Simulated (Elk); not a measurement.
**Electronic structure of magnetic NaFeO2**

How do the spin channels of NaFeO2 fill?

Calculated with Elk 11.2.3 (patched build); PBE with U = 4.50 eV on Fe d; all-electron APW+lo, Dirac cores, scalar-relativistic bands.

## 1. The structure

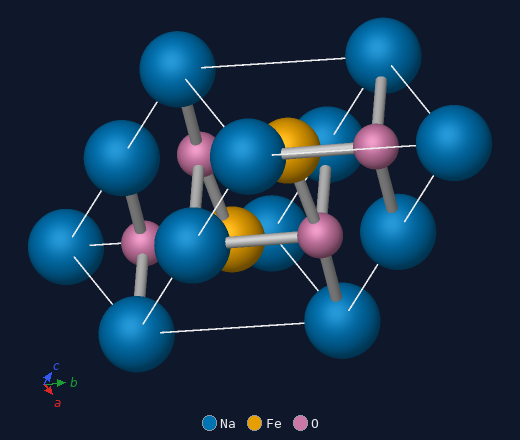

The cell as given, slightly off an axis (sodium blue, iron orange, oxygen pink). Bonds to atoms that aren't drawn are left out. Some periodic images of atoms are drawn too.

The cell comes from a database of computed structures and need not be the stable phase.

## 2. Ground-state run

Bands and densities of states are read from a converged potential, so the magnetic state comes first.

This is the lowest of the starts that converged (antiferro q=(0,0,1/2) +-). Its cell is doubled, so bands are folded, the special points are those of the doubled cell and densities of states count per doubled cell.

The last three numbers of an atom's line are a seed field in its sphere. It points against the wanted moment and shrinks by the factor reducebf each loop.

The input, elk.in:

```
tasks
  0

xctype
  20

rgkmax
  7.0

nempty
  8

swidth
  0.001837

reducebf
  0.6

epsengy
  1e-05

maxscl
  100

lmaxi
  3

lmaxo
  10

lmaxapw
  10

spinpol
  .true.

sppath
  './'

avec
  2.85160238103 1.64637340224 10.08557172727
  -2.85160238103 1.64637340224 10.08557172727
  0.00000000000 -6.58549360894 20.17114345454

atoms
  3
  'Na.in'
  2
  0.0000000000 0.0000000000 0.0000000000   0.000000 0.000000 0.000000
  0.0000000000 0.0000000000 0.5000000000   0.000000 0.000000 0.000000
  'Fe.in'
  2
  0.5000000000 0.5000000000 0.2500000000   0.000000 0.000000 -0.400000
  0.5000000000 0.5000000000 0.7500000000   0.000000 0.000000 0.400000
  'O.in'
  4
  0.7651388400 0.7651388400 0.3825694200   0.000000 0.000000 0.000000
  0.7651388400 0.7651388400 0.8825694200   0.000000 0.000000 0.000000
  0.2348611600 0.2348611600 0.1174305800   0.000000 0.000000 0.000000
  0.2348611600 0.2348611600 0.6174305800   0.000000 0.000000 0.000000

ngridk
  10 10 5

dft+u
  1 1
  2 2 0.165372 0.000000
```

Command:

```console
$ OMP_NUM_THREADS=16 elk
```

Numbers of over 12 decimals in the logs are rounded to 6 here.

The log of the run:

```text
Warning(init1): few empty states an atom for a second variation :    8.000000000
 they are its basis, with spin, DFT+U, afieldc (12 by default), in Hartree-Fock and RDMFT; 30 and more for pressures

--- INFO.OUT ---
┌─────────────────────────┐
│ Elk code version 11.2.3 │
└─────────────────────────┘

All units are atomic (Hartree, Bohr, etc.)

┌─────────────────────────────────────────────────┐
│ Ground-state run starting from atomic densities │
└─────────────────────────────────────────────────┘

Lattice vectors :
   2.851602381       1.646373402       10.08557173
  -2.851602381       1.646373402       10.08557173
   0.000000000      -6.585493609       20.17114345

Species : 1 (Na)
 parameters loaded from : Na.in
 name : sodium
 nuclear charge    :   -11.00000000
 electronic charge :    11.00000000
 atomic mass :    41907.78703
 muffin-tin radius :    2.200000000
 number of radial points in muffin-tin :    793
 inner part over the whole radius :   0.9883648912E-02
 number on inner part of muffin-tin    :    551
 approximate nuclear radius :   0.5574345702E-04
 number of mesh points to nuclear radius :    238
 atomic positions (lattice), magnetic fields (Cartesian) :
  1 :   0.00000000  0.00000000  0.00000000    0.00000000  0.00000000  0.00000000
  2 :   0.00000000  0.00000000  0.50000000    0.00000000  0.00000000  0.00000000

Species : 2 (Fe)
 parameters loaded from : Fe.in
 name : iron
 nuclear charge    :   -26.00000000
 electronic charge :    26.00000000
 atomic mass :    101799.2075
 muffin-tin radius :    2.191894350
 number of radial points in muffin-tin :    993
 inner part over the whole radius :   0.9851478545E-02
 number on inner part of muffin-tin    :    698
 approximate nuclear radius :   0.7160107270E-04
 number of mesh points to nuclear radius :    333
 atomic positions (lattice), magnetic fields (Cartesian) :
  1 :   0.50000000  0.50000000  0.25000000    0.00000000  0.00000000 -0.40000000
  2 :   0.50000000  0.50000000 -0.25000000    0.00000000  0.00000000  0.40000000

Species : 3 (O)
 parameters loaded from : O.in
 name : oxygen
 nuclear charge    :   -8.000000000
 electronic charge :    8.000000000
 atomic mass :    29165.12205
 muffin-tin radius :    1.643920763
 number of radial points in muffin-tin :    593
 inner part over the whole radius :   0.9994182671E-02
 number on inner part of muffin-tin    :    407
 approximate nuclear radius :   0.5115538663E-04
 number of mesh points to nuclear radius :    174
 atomic positions (lattice), magnetic fields (Cartesian) :
  1 :  -0.23486116 -0.23486116  0.38256942    0.00000000  0.00000000  0.00000000
  2 :  -0.23486116 -0.23486116 -0.11743058    0.00000000  0.00000000  0.00000000
  3 :   0.23486116  0.23486116  0.11743058    0.00000000  0.00000000  0.00000000
  4 :   0.23486116  0.23486116 -0.38256942    0.00000000  0.00000000  0.00000000

Total number of atoms per unit cell :    8
Total muffin-tin volume :    251.8639976
 ratio of muffin-tin to unit cell volume :   0.4432686467

Spin treatment :
 spin-polarised
 global magnetic field (Cartesian) :    0.000000000       0.000000000       0.000000000
 collinear magnetisation in z-direction

Number of Bravais lattice symmetries :    4
Number of crystal symmetries         :    8
Crystal has inversion symmetry
Real symmetric eigensolver will be used

k-point grid :     10    10     5
k-point offset :    0.000000000       0.000000000       0.000000000
k-point set is reduced with full crystal symmetry group
Total number of k-points :      141

Muffin-tin radius times maximum |G+k| :    7.000000000
 using average radius
Maximum |G+k| for APW functions       :    3.645958722
Maximum (1/2)|G+k|²                   :    6.646507501
Maximum |G| for potential and density :    12.00000000
Constant for pseudocharge density :    7
 order of it for each species :   14  14  14
 order of it for pair densities of each species (exact exchange by exxq0 0: 18) :   13  13   5
Radial integration step length :    1

G-vector grid sizes :     42    42    84
Number of G-vectors :    16563

Maximum angular momentum used for
 APW functions            :   10
 outer part of muffin-tin :   10
 inner part of muffin-tin :    3

Number of empty states         :     64
Total number of valence states :    204
Total number of core states    :     32

Third-order local-orbitals added for an l without core states : T
Total number of local-orbitals :    100

Exchange-correlation functional :     20     0     0
 Perdew-Burke-Ernzerhof, Phys. Rev. Lett. 77, 3865 (1996)
 gradient requirement :    1
 generalised gradient approximation (GGA)

DFT+U calculation
 fully localised limit (FLL)
 see Phys. Rev. B 52, R5467 (1995)
 species : 2 (Fe), l = 2, U =   0.16537200, J =   0.00000000

Smearing type :    3
 Fermi-Dirac
Smearing width :   0.1837000000E-02
Effective electronic temperature (K) :    580.0787206

Mixing type :    3
 Broyden mixing, J. Phys. A: Math. Gen. 17, L317 (1984)

Kohn-Sham potential initialised from atomic data

┌──────────────────────────────┐
│ Self-consistent loop started │
└──────────────────────────────┘

┌─────────────────┐
│ Loop number : 1 │
└─────────────────┘

Energies :
 Fermi                       :     0.104186
 sum of occupied eigenvalues :     -1806.9786236310
 electron kinetic            :      3203.0822983487
 core electron kinetic       :      2758.6702889001
 Coulomb                     :     -6199.7707243253
 Coulomb potential           :     -4787.4094208927
 nuclear-nuclear             :     -523.79720640242
 electron-nuclear            :     -6582.3304748002
 Hartree                     :      906.35695687736
 Madelung                    :     -3806.0660138789
 xc potential                :     -222.20532217754
 xc effective B-field        :    -0.743938
 external B-field            :      0.000000
 exchange                    :     -170.99454001403
 correlation                 :     -4.227492
 DFT+U                       :     0.723208
 electron entropic           :    -0.25719169133246E-03
 total energy                :     -3171.1875072466
 (external B-field energy excluded from total)

Density of states at Fermi energy :    14.64576648
 (states/Hartree/unit cell)

Estimated indirect band gap :   0.1067998575E-01
 from k-point 127 to k-point 127
Estimated direct band gap   :   0.1067998575E-01
 at k-point 127

Charges :
 core                        :    32.00000000
 valence                     :    74.00000000
 interstitial                :    7.514687055
 muffin-tins (core leakage)
  species : 1 (Na)
   atom 1                    :    10.08737631     ( -0.9715865534E-07)
   atom 2                    :    10.08737631     ( -0.9715865534E-07)
  species : 2 (Fe)
   atom 1                    :    23.58707676     ( -0.2206023453E-06)
   atom 2                    :    23.58707676     ( -0.2206023453E-06)
  species : 3 (O)
   atom 1                    :    7.784101700     ( -0.2109630488E-06)
   atom 2                    :    7.784101700     ( -0.2109630488E-06)
   atom 3                    :    7.784101700     ( -0.2109630488E-06)
   atom 4                    :    7.784101700     ( -0.2109630488E-06)
 total in muffin-tins        :    98.48531295
 total calculated charge     :    106.0000024
 total charge                :    106.0000000
 error                       :   0.2400271725E-05

Moments :
 interstitial                :   0.1356468126E-15
 muffin-tins
  species : 1 (Na)
   atom 1                    :    0.000000000
   atom 2                    :    0.000000000
  species : 2 (Fe)
   atom 1                    :    4.226939256
   atom 2                    :   -4.226939256
  species : 3 (O)
   atom 1                    :   0.5115130570E-01
   atom 2                    :  -0.5115130570E-01
   atom 3                    :   0.5115130570E-01
   atom 4                    :  -0.5115130570E-01
 total in muffin-tins        :    0.000000000
 total moment                :   0.1356468126E-15

[... earlier loops left out ...]

┌──────────────────┐
│ Loop number : 25 │
└──────────────────┘

Energies :
 Fermi                       :     0.192653
 sum of occupied eigenvalues :     -1798.9484423733
 electron kinetic            :      3205.4645755750
 core electron kinetic       :      2758.2687646397
 Coulomb                     :     -6202.7028516806
 Coulomb potential           :     -4777.8240638642
 nuclear-nuclear             :     -523.79720640242
 electron-nuclear            :     -6597.5933345253
 Hartree                     :      918.68768924705
 Madelung                    :     -3813.7908197486
 xc potential                :     -225.83720139255
 xc effective B-field        :    -0.751753
 external B-field            :      0.000000
 exchange                    :     -170.77487926300
 correlation                 :     -4.256756
 DFT+U                       :     0.801967
 electron entropic           :    -0.27364293371422E-10
 total energy                :     -3171.4679447491
 (external B-field energy excluded from total)

Density of states at Fermi energy :   0.3767453477E-06
 (states/Hartree/unit cell)

Estimated indirect band gap :   0.7152042273E-01
 from k-point 127 to k-point 127
Estimated direct band gap   :   0.7152042273E-01
 at k-point 127

Charges :
 core                        :    32.00000000
 valence                     :    74.00000000
 interstitial                :    8.168774595
 muffin-tins (core leakage)
  species : 1 (Na)
   atom 1                    :    10.13745445     ( -0.9715865357E-07)
   atom 2                    :    10.13745445     ( -0.9715865357E-07)
  species : 2 (Fe)
   atom 1                    :    24.17480441     ( -0.2206029173E-06)
   atom 2                    :    24.17480441     ( -0.2206029173E-06)
  species : 3 (O)
   atom 1                    :    7.301676922     ( -0.2087052002E-06)
   atom 2                    :    7.301676922     ( -0.2087052002E-06)
   atom 3                    :    7.301676922     ( -0.2087052002E-06)
   atom 4                    :    7.301676922     ( -0.2087052002E-06)
 total in muffin-tins        :    97.83122541
 total calculated charge     :    106.0000016
 total charge                :    106.0000000
 error                       :   0.1620933347E-05

Moments :
 interstitial                :  -0.7917947750E-16
 muffin-tins
  species : 1 (Na)
   atom 1                    :    0.000000000
   atom 2                    :    0.000000000
  species : 2 (Fe)
   atom 1                    :    4.211824010
   atom 2                    :   -4.211824010
  species : 3 (O)
   atom 1                    :   0.9158035008E-01
   atom 2                    :  -0.9158035008E-01
   atom 3                    :   0.9158035008E-01
   atom 4                    :  -0.9158035008E-01
 total in muffin-tins        :    0.000000000
 total moment                :  -0.7917947750E-16

┌──────────────────────────────┐
│ Self-consistent loop stopped │
└──────────────────────────────┘

Wrote STATE.OUT
```

Wall time 37 min (16 threads of Arm Neoverse V1, shared host); peak memory 2.5 GiB.

Spin moment in the muffin-tin sphere by atom:

```csv
atom,spin moment in the muffin-tin sphere (μB)
Na1,0.00
Na2,0.00
Fe3,4.21
Fe4,-4.21
O5,0.09
O6,-0.09
O7,0.09
O8,-0.09
```

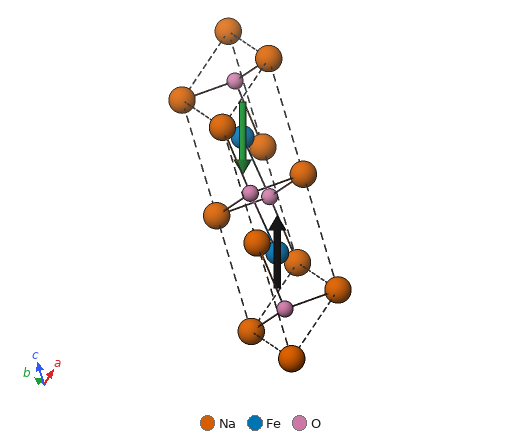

Spin moment in the muffin-tin sphere as arrows, the longest 4.21 μB. Up and down stand for the sign. Arrows give size and sign along the axis of quantisation, drawn up and down the page. The two directions have two colours. Bonds to atoms that aren't drawn are left out. Some periodic images of atoms are drawn too.

Numbers from this step:

* density of states at the Fermi level: 1.38e-8 states/eV/cell
* moment between the spheres: 0 μB
* magnetization: 0 μB
* final state: antiferromagnetic

## 3. Levels along a path and on the mesh

The potential is kept. Point names follow a standard table for this cell's lattice and can differ from other conventions. The density of states is interpolated from the levels on the mesh (so its value at the Fermi level can differ from the smeared one of the ground-state run), and the bands are solved anew along a path of special points.

Edit elk.in of step 2 so:

```diff
@@ -1,3 +1,7 @@
 tasks
-  0
+  10
+  20
+  15
+  33
+  73
 
@@ -52,4 +56,4 @@
   2
-  0.5000000000 0.5000000000 0.2500000000   0.000000 0.000000 -0.400000
-  0.5000000000 0.5000000000 0.7500000000   0.000000 0.000000 0.400000
+  0.5000000000 0.5000000000 0.2500000000   0.000000 0.000000 -0.000400
+  0.5000000000 0.5000000000 0.7500000000   0.000000 0.000000 0.000400
   'O.in'
@@ -67 +71,22 @@
   2 2 0.165372 0.000000
+
+wplot
+  300 60 1
+  -0.35000 0.25000
+
+plot1d
+  7 84
+  0.00000000 0.00000000 0.00000000
+  -0.26998559 0.26998559 0.00000000
+  -0.73001441 -0.26998559 -1.00000000
+  -0.50000000 -0.50000000 -1.00000000
+  0.00000000 0.00000000 0.00000000
+  -0.50000000 -0.50000000 -0.50000000
+  -0.73667628 -0.26332372 -0.50000000
+
+plot3d
+  0 0 0
+  1 0 0
+  0 1 0
+  0 0 1
+  29 29 57
```

Command:

```console
$ OMP_NUM_THREADS=16 elk
```

The log of the run:

```text
┌─────────────────────────────────┐
│ Elk code version 11.2.3 started │
└─────────────────────────────────┘

Info(readinput): the functional depends on the density's gradient
 muffin-tin radial points multiplied by    2.00000
 (not where nrmtscf is given)

┌───────────────────┐
│ Current task : 10 │
└───────────────────┘
Info(checkmt): changed muffin-tin radius of species 2 (Fe) from   2.4000 to   2.1919
Info(checkmt): changed muffin-tin radius of species 3 (O) from   1.8000 to   1.6439

Info(writedos):
 Total density of states written to TDOS.OUT

 Partial density of states written to PDOS_Sss_Aaaaa.OUT
 for all species and atoms

 Spin-quantisation axis :    0.000000000       0.000000000       1.000000000

 Eigenvalues of a random matrix symmetrised with the site
 symmetries in the Yₗₘ basis written to ELMIREP.OUT for all
 species and atoms. Degenerate eigenvalues correspond to
 irreducible representations of each site symmetry group

 Interstitial density of states written to IDOS.OUT

 Fermi energy is at zero in plots

 DOS units are states/Hartree/unit cell

┌───────────────────┐
│ Current task : 20 │
└───────────────────┘

Info(bandstr):
 Band structure plot written to BAND.OUT

 Fermi energy is at zero in plot

 Vertex location lines written to BANDLINES.OUT

┌───────────────────┐
│ Current task : 15 │
└───────────────────┘

Warning(init1): few empty states an atom for a second variation :    8.000000000
 they are its basis, with spin, DFT+U, afieldc (12 by default), in Hartree-Fock and RDMFT; 30 and more for pressures

Info(writelsj):
 muffin-tin L, S and J expectation values written to LSJ.OUT

┌───────────────────┐
│ Current task : 33 │
└───────────────────┘

Info(rhoplot): 3D density plot written to RHO3D.OUT

┌───────────────────┐
│ Current task : 73 │
└───────────────────┘

Info(vecplot):
 3D magnetisation density written to MAG3D.OUT

┌──────────────────┐
│ Elk code stopped │
└──────────────────┘
```

Wall time 3.9 min (16 threads); peak memory 5 GiB.

The electronic bands at the labelled points (eV, zero at the Fermi level; # counts the bands kept):

```csv
point,up #16,up #17,up #18,up #19,down #16,down #17,down #18,down #19
Γ,-1.26,-1.23,1.07,1.68,-1.26,-1.23,1.07,1.68
C,-1.57,-1.43,1.31,1.64,-1.57,-1.43,1.31,1.64
C2,-1.57,-1.43,1.31,1.64,-1.57,-1.43,1.31,1.64
Y2,-1.19,-1.08,1.01,1.66,-1.19,-1.08,1.01,1.66
Γ,-1.26,-1.23,1.07,1.68,-1.26,-1.23,1.07,1.68
M2,-1.87,-0.94,0.98,1.63,-1.87,-0.94,0.98,1.63
D,-1.72,-1.18,1.36,1.45,-1.72,-1.18,1.36,1.45
```

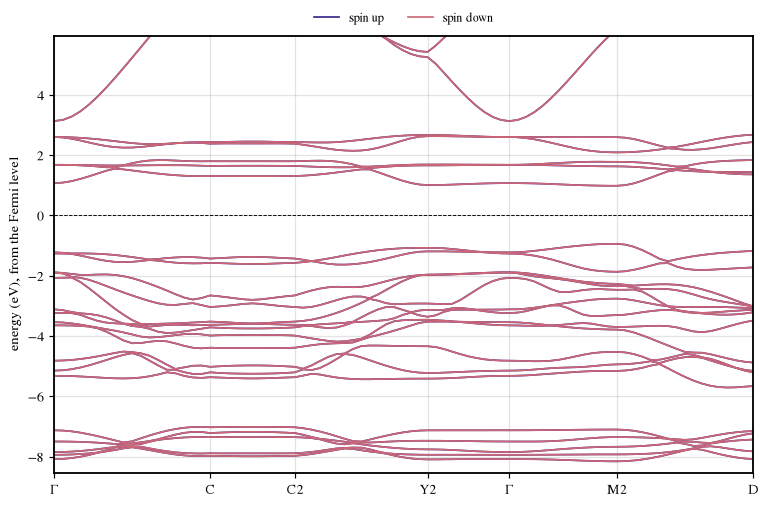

Electronic bands along the path; the two colours are the two spins.

The density of states has structure finer than the step of the table below, so its rows give means over 1 eV, whole bins alone (the curve runs from -9.52 to 6.75 eV). Peaks (eV: height): up = down -7.8: 7.19, -7.5: 7.92, 1.6: 6.67, 2.5: 5.40; Na1 p up = Na1 p down -4.8: 0.0168, -3.7: 0.0145, -1.7: 0.0167, -1.3: 0.0138; Fe3 d up -7.8: 5.40, -7.5: 6.33, -1.2: 0.798; Fe3 d down 1.6: 5.59, 2.5: 3.86; O5 p up -3.6: 0.540, -3.0: 0.786, -1.7: 0.785, -1.2: 0.774.

Density of states against energy, zero at the Fermi level; means over each step; values in states/eV/cell:

```csv
energy (eV),up = down,Na1 p up = Na1 p down,Fe3 d up,Fe3 d down,O5 p up,O5 p down
-9,0,0,0,0,0,0
-8,2.97,0.00241,2.25,0.00894,0.112,0.0493
-7,2.03,0.00136,1.66,0.00764,0.0386,0.0361
-6,0.224,5.8e-4,0.0310,0.00767,0.0291,0.0178
-5,2.90,0.0106,0.239,0.111,0.305,0.384
-4,2.41,0.00826,0.139,0.275,0.271,0.370
-3,3.34,0.0106,0.117,0.181,0.560,0.487
-2,2.01,0.00740,0.169,0.0393,0.352,0.309
-1,1.12,0.00352,0.202,0.0183,0.209,0.138
0,0,0,0,0,0,0
1,1.04,2.0e-4,0.00373,0.855,0.0146,0.0184
2,3.36,0.00364,0.00583,2.68,0.0569,0.126
3,0.609,8.7e-4,3.6e-4,0.432,0.0262,0.0371
4,0.0856,5.0e-4,1.1e-4,0.00129,0.00221,0.00233
5,0.226,0.00266,5.2e-4,0.00364,0.00895,0.00979
6,0.410,0.00796,0.00134,0.00672,0.0193,0.0192
```

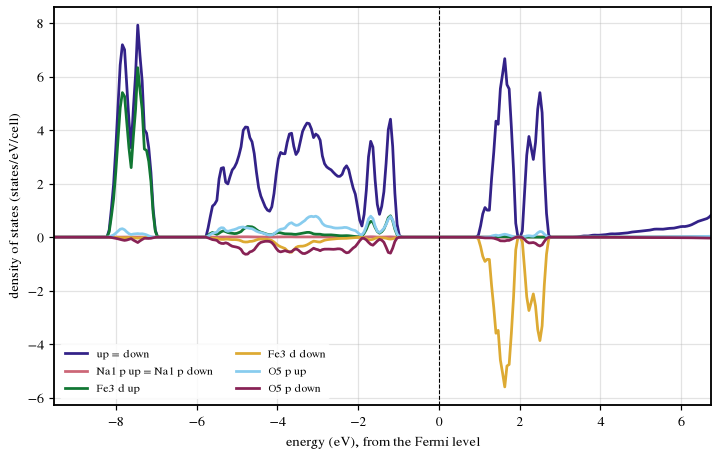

Density of states, plotted against energy. Down spins are drawn negative.

## 4. What came out

```yaml
state: antiferromagnetic
largest_moment: 4.21 μB
```

In words: Right at the Fermi level (the table gives means over its steps) the density of states is 0 states/eV a cell for spin up and 0 for spin down: a gap in both channels. Within the window shown, the centres of the Fe3 d states of the two spins lie 7.8 eV apart, a rough measure of the splitting of the spins, to which the U adds. The state is the lowest of the starts that converged. These are Kohn–Sham levels without spin–orbit coupling.

[Logs and program files are shortened in this print: banners, set-up blocks, solver, clock and traceback lines can be left out without a mark of their own.]

[Logs are printed without paths, hosts, clocks, repeated set-up lines and the standing remarks that a program may print on its own settings, such as how far it seeks lower states.]

[Hosts, paths, dates, database ids (printed as entryN), source tags and the programs' standing remarks are cut or masked in the printed files.]

[Where a cell is said to come from a database of computed structures, the database is the Materials Project.]
